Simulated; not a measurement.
# HBr (singlet): one geometry, many settings

Aim: run HBr (singlet) at one geometry under a spread of methods and options, and see what each costs and gives.

Program: an electronic-structure code, Gaussian basis. Level of theory: the settings change from run to run. These are calculated values, not measurements.

12 further runs of the same task are left out: 5 that didn't finish, 7 set aside as unsound or not needed.

## (1) The system

The geometry is a PBE0/def2-TZVP stationary point (not a proven minimum). No spin-orbit coupling is included. The filled d shell of Br may be among the frozen orbitals whatever the setting's name suggests; the logs give the count.

2 atoms, charge 0, spin multiplicity 1.

Atoms are counted from 1 here; the program's logs count them from 0.

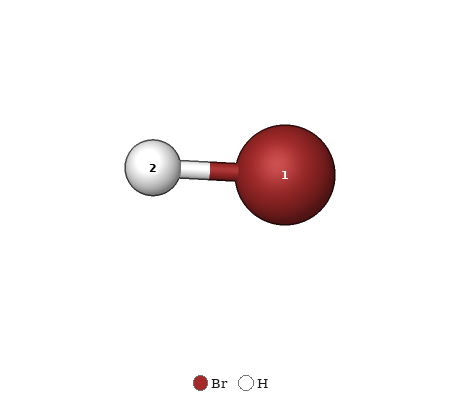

The geometry (bromine red, hydrogen white); atoms are numbered from 1 in the order of the file.

Geometry (Å):

```mol
BrH
  3D, bonds by distance, orders not assigned

  2  1  0  0  0  0  0  0  0  0999 V2000
    0.0000    0.0000    0.0000 Br  0  0
    0.0000    0.0000    1.4206 H   0  0
  1  2  8  0
M  END
```

## (2) BCCD on RHF/STO-3G

The input, in.yaml:

```yaml
crystal:
  periodic: [false, false, false]
  atoms:
    - {symbol: Br, position_ang: [0.000000, 0.000000, 0.000000]}
    - {symbol: H, position_ang: [0.000000, 0.000000, 1.420600]}
basis:
  gaussian: {orbitals: STO-3G}
magnetization: {spin_polarized: false}
correlation: {method: bccd, electrons: outside_noble_gas, diis_vectors: 12}
scf: {lower_state_search: light}
output: {forces: true}
```

The run is started by

```
dft run in.yaml --threads 1 --pin off --events-out ev --progress --plain --max-ram 2393MiB
```

The log of the run:

```text
Functional definition: HF
  name "HF"
  cite "Fock, Z. Phys. 61, 126 (1930) doi:10.1007/BF01340294"
  parent pbe
  exchange = exact_x
  correlation = 0
187 factors; integrals over basis functions are off by at most 9.4e-6 eV
mean field evaluation 1: about -69258.5716 eV, gradient 1.0e1 eV
mean field evaluation 2: about -69258.5727 eV, gradient 1.1e1 eV
mean field evaluation 4: about -69259.1864 eV, gradient 2.6e-2 eV
mean field evaluation 8: about -69259.1862 eV, gradient 1.8e-6 eV
mean field -69259.18615340 eV, -2545.2281455751 hartree, gradient 1.8e-6 eV, S^2 0.000000; 0 other end points of the search recorded, 0 dependent functions left out
14 core orbitals not correlated: weight in the atoms' cores, before any rotation towards them, 0.999 or more for the frozen orbitals, at most 0.000 for the correlated occupied ones
reference -69259.18615340 eV, -2545.2281455751 hartree; 4, 4 occupied and 1, 1 virtual orbitals, 187 factors
second order -0.36816596 eV of doubles, -0.00000000 eV of singles
cycle   1  -0.48446670 eV  change   -1.2e-1 eV  update   3.0e-2
cycle   2  -0.55123068 eV  change   -6.7e-2 eV  update   1.1e-2
cycle   3  -0.55144304 eV  change   -2.1e-4 eV  update   8.1e-4
cycle   4  -0.55146097 eV  change   -1.8e-5 eV  update   1.3e-4
cycle   5  -0.55142433 eV  change    3.7e-5 eV  update   7.1e-6
cycle   6  -0.55142127 eV  change    3.1e-6 eV  update   6.7e-7
the calculation of the forces begins
Total energy: -69259.73757467 eV, -2545.2484099330 hartree
Atom 0 at     0.000000     0.000000     0.000000 Å, force     0.000000    -0.000000    -0.684516 eV/Å
Atom 1 at     0.000000     0.000000     1.420600 Å, force     0.000000     0.000000     0.684516 eV/Å
Dipole moment:    -0.000000     0.000000     0.237119 e Å
```

Wall time 0.18 s (1 thread of Arm Neoverse V1, shared host).

From the report: correlation -0.5514 eV; largest double amplitude 0.11.

## (3) BCCD on UHF/cc-pVDZ

The input, in.yaml:

```yaml
crystal:
  periodic: [false, false, false]
  atoms:
    - {symbol: Br, position_ang: [0.000000, 0.000000, 0.000000]}
    - {symbol: H, position_ang: [0.000000, 0.000000, 1.420600]}
basis:
  gaussian: {orbitals: cc-pVDZ}
magnetization: {spin_polarized: true, initial_magnetization: 0}
correlation: {method: bccd, electrons: outside_noble_gas}
scf: {lower_state_search: light}
output: {forces: true}
```

Same command.

The log of the run, shortened:

```text
Functional definition: HF
  name "HF"
  cite "Fock, Z. Phys. 61, 126 (1930) doi:10.1007/BF01340294"
  parent pbe
[...]
361 factors; integrals over basis functions are off by at most 8.0e-4 eV
[...]
mean field -70014.08605874 eV, -2572.9702054068 hartree, gradient 4.4e-6 eV, S^2 0.000000; 0 other end points of the search recorded, 0 dependent functions left out
14 core orbitals not correlated: weight in the atoms' cores, before any rotation towards them, 1.000 or more for the frozen orbitals, at most 0.000 for the correlated occupied ones
reference -70014.08605874 eV, -2572.9702054068 hartree; 4, 4 occupied and 14, 14 virtual orbitals, 361 factors
second order -3.41626732 eV of doubles, -0.00000000 eV of singles
cycle   1  -3.74637252 eV  change   -3.3e-1 eV  update   3.4e-2
[...]
cycle   8  -3.83434374 eV  change    8.1e-7 eV  update   1.9e-6
[...]
Total energy: -70017.92040248 eV, -2573.1111149402 hartree
Atom 0 at     0.000000     0.000000     0.000000 Å, force     0.000000    -0.000000    -0.110244 eV/Å
Atom 1 at     0.000000     0.000000     1.420600 Å, force    -0.000000    -0.000000     0.110244 eV/Å
Dipole moment:     0.000000     0.000000     0.217025 e Å
```

Run time: 0.84 s. Hardware: 1 thread of Arm Neoverse V1, shared host.

From the report: ⟨S²⟩ of the determinant 0.000 (pure singlet: 0.00); correlation -3.8343 eV; largest double amplitude 0.06.

## (4) BCCD(T) on RHF/cc-pVDZ

The input, in.yaml:

```yaml
crystal:
  periodic: [false, false, false]
  atoms:
    - {symbol: Br, position_ang: [0.000000, 0.000000, 0.000000]}
    - {symbol: H, position_ang: [0.000000, 0.000000, 1.420600]}
basis:
  gaussian: {orbitals: cc-pVDZ, fitting: {mean_field: def2-universal-jkfit}}
magnetization: {spin_polarized: false}
correlation: {method: bccd_t, electrons: valence}
output: {forces: true}
```

Launched as before.

The log of the run, shortened:

```text
Functional definition: HF
  name "HF"
  cite "Fock, Z. Phys. 61, 126 (1930) doi:10.1007/BF01340294"
  parent pbe
[...]
284 factors; integrals over basis functions are off by at most 3.4e-1 eV
[...]
mean field -70014.08500248 eV, -2572.9701665899 hartree, gradient 5.7e-7 eV, S^2 0.000000; 0 other end points of the search recorded, 0 dependent functions left out
9 core orbitals not correlated: weight in the atoms' cores, before any rotation towards them, 1.000 or more for the frozen orbitals, at most 0.000 for the correlated occupied ones
reference -70014.08500248 eV, -2572.9701665899 hartree; 9, 9 occupied and 14, 14 virtual orbitals, 284 factors
second order -3.78234765 eV of doubles, -0.00000000 eV of singles
cycle   1  -4.06759845 eV  change   -2.9e-1 eV  update   3.4e-2
[...]
cycle   8  -4.15715611 eV  change    2.7e-7 eV  update   2.0e-6
perturbative correction -0.06710052 eV, -0.0024658987 hartree
[...]
Total energy: -70018.30925911 eV, -2573.1254051578 hartree
Atom 0 at     0.000000     0.000000     0.000000 Å, force     0.000000     0.000000    -0.091012 eV/Å
Atom 1 at     0.000000     0.000000     1.420600 Å, force    -0.000000    -0.000000     0.091012 eV/Å
Dipole moment:     0.000000     0.000000     0.216280 e Å
```

Wall time 0.57 s (1 thread of Arm Neoverse V1, shared host).

From the report: correlation -4.2243 eV; largest double amplitude 0.06.

## (5) CCSD on RHF/6-31G*

The input, in.yaml:

```yaml
crystal:
  periodic: [false, false, false]
  atoms:
    - {symbol: Br, position_ang: [0.000000, 0.000000, 0.000000]}
    - {symbol: H, position_ang: [0.000000, 0.000000, 1.420600]}
basis:
  gaussian: {orbitals: "6-31G*", fitting: {mean_field: def2-universal-jkfit}}
magnetization: {spin_polarized: false}
correlation: {method: ccsd, electrons: all}
output: {forces: true}
```

Same command.

The log of the run, shortened:

```text
Functional definition: HF
  name "HF"
  cite "Fock, Z. Phys. 61, 126 (1930) doi:10.1007/BF01340294"
  parent pbe
[...]
284 factors; integrals over basis functions are off by at most 6.1e-2 eV
[...]
mean field -70006.30483470 eV, -2572.6842506975 hartree, gradient 8.2e-7 eV, S^2 0.000000; 0 other end points of the search recorded, 0 dependent functions left out
reference -70006.30483470 eV, -2572.6842506975 hartree; 18, 18 occupied and 19, 19 virtual orbitals, 284 factors
second order -8.71538155 eV of doubles, -0.00000000 eV of singles
cycle   1  -8.43722117 eV  change    2.8e-1 eV  update   4.2e-2
[...]
cycle   8  -8.62650299 eV  change   -4.8e-6 eV  update   2.1e-6
[...]
Total energy: -70014.93133769 eV, -2573.0012688353 hartree
Atom 0 at     0.000000     0.000000     0.000000 Å, force     0.000000     0.000000    -0.395323 eV/Å
Atom 1 at     0.000000     0.000000     1.420600 Å, force    -0.000000    -0.000000     0.395323 eV/Å
Dipole moment:     0.000000     0.000000     0.238166 e Å
```

Run time: 1.2 s. Hardware: 1 thread of Arm Neoverse V1, shared host.

From the report: correlation -8.6265 eV; T1 0.003; largest double amplitude 0.08.

## (6) CCSDT(Q)/B on UHF/cc-pVDZ

The input, in.yaml:

```yaml
crystal:
  periodic: [false, false, false]
  atoms:
    - {symbol: Br, position_ang: [0.000000, 0.000000, 0.000000]}
    - {symbol: H, position_ang: [0.000000, 0.000000, 1.420600]}
basis:
  gaussian: {orbitals: cc-pVDZ}
magnetization: {spin_polarized: true, initial_magnetization: 0}
correlation: {method: ccsdt_q_b, electrons: outside_noble_gas}
accuracy: high
```

Same command.

The log of the run, shortened:

```text
Functional definition: HF
  name "HF"
  cite "Fock, Z. Phys. 61, 126 (1930) doi:10.1007/BF01340294"
  parent pbe
[...]
560 factors; integrals over basis functions are off by at most 4.6e-9 eV
[...]
mean field -70014.08607871 eV, -2572.9702061404 hartree, gradient 1.1e-8 eV, S^2 0.000000; 0 other end points of the search recorded, 0 dependent functions left out
14 core orbitals not correlated: weight in the atoms' cores, before any rotation towards them, 1.000 or more for the frozen orbitals, at most 0.000 for the correlated occupied ones
reference -70014.08607871 eV, -2572.9702061404 hartree; 4, 4 occupied and 14, 14 virtual orbitals, 560 factors
second order -3.41627401 eV of doubles, -0.00000000 eV of singles
cycle   1  -3.74373407 eV  change   -3.3e-1 eV  update   3.9e-2
[...]
cycle  17  -3.89680647 eV  change   1.8e-10 eV  update  2.5e-10
perturbative correction -0.00599573 eV, -0.0002203391 hartree
Total energy: -70017.98888090 eV, -2573.1136314758 hartree
```

Run time: 3.7 s. Hardware: 1 thread of Arm Neoverse V1, shared host.

From the report: ⟨S²⟩ of the determinant 0.000 (pure singlet: 0.00); correlation -3.9028 eV; T1 0.005; largest double amplitude 0.07.

## (7) All runs side by side

Where basis and cores are those of an earlier FCI/cc-pVDZ run (-70017.9895 eV), and the state is the same kind, the miss against it is given.

```tsv
level	correlated	functions	energy (eV)	from FCI (meV)	time
BCCD on RHF/STO-3G	outside noble gas	19	-69259.7376		0.18 s
BCCD on UHF/cc-pVDZ	outside noble gas	32	-70017.9204	69.1	0.84 s
BCCD(T) on RHF/cc-pVDZ	valence	32	-70018.3093		0.57 s
CCSD on RHF/6-31G*	all	37	-70014.9313		1.2 s
CCSDT(Q)/B on UHF/cc-pVDZ	outside noble gas	32	-70017.9889	0.6	3.7 s
```

## (8) Results

| quantity | value |
| --- | --- |
| runs | 5 |
| quickest | BCCD on RHF/STO-3G, 0.18 s |
| slowest | CCSDT(Q)/B on UHF/cc-pVDZ, 3.7 s |

In words: Total energies in different bases, with other cores or another treatment of relativity can't be set against each other. CCSDT(Q)/B on UHF/cc-pVDZ took 21 times as long as BCCD on RHF/STO-3G; the jobs differ in more than the method. Among the correlated runs with a miss given, it spans +1 to +69 meV.
